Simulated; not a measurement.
# How BeS expands on heating

BeS, cubic, space group F4̄3m (No. 216); a = 4.868 Å. Computed with r²SCAN phonons from the program in the quasi-harmonic approximation.

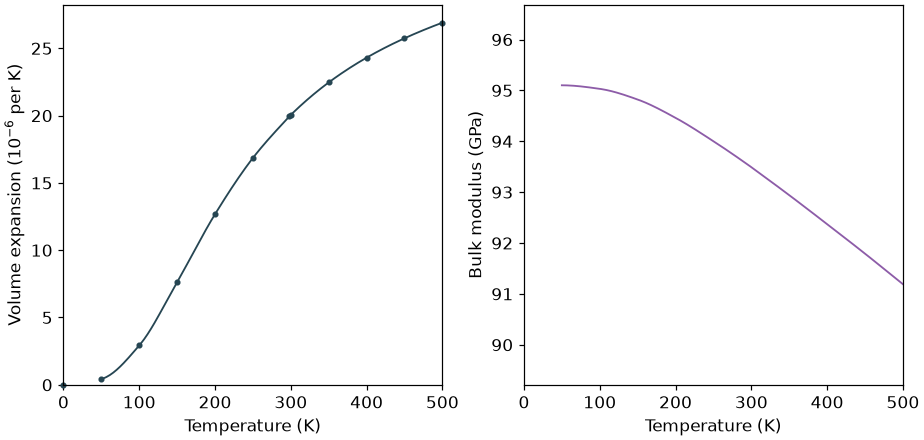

At 300 K the volume grows by 20.1 × 10⁻⁶ per kelvin, which is 6.7 × 10⁻⁶ for a length. The bulk modulus falls from 95 GPa near 0 K to 91 GPa at 500 K. The quasi-harmonic approximation behind this lets the phonons depend on the volume and on nothing else, which fails near melting.

Run time: 11 min on 4 threads of Intel Xeon Platinum 8488C (Sapphire Rapids), shared host (DFPT phonons and thermal expansion, r2SCAN, BeS, 2 atoms, k-mesh 8×8×8, cutoff 580 eV, q-mesh 4×4×4).
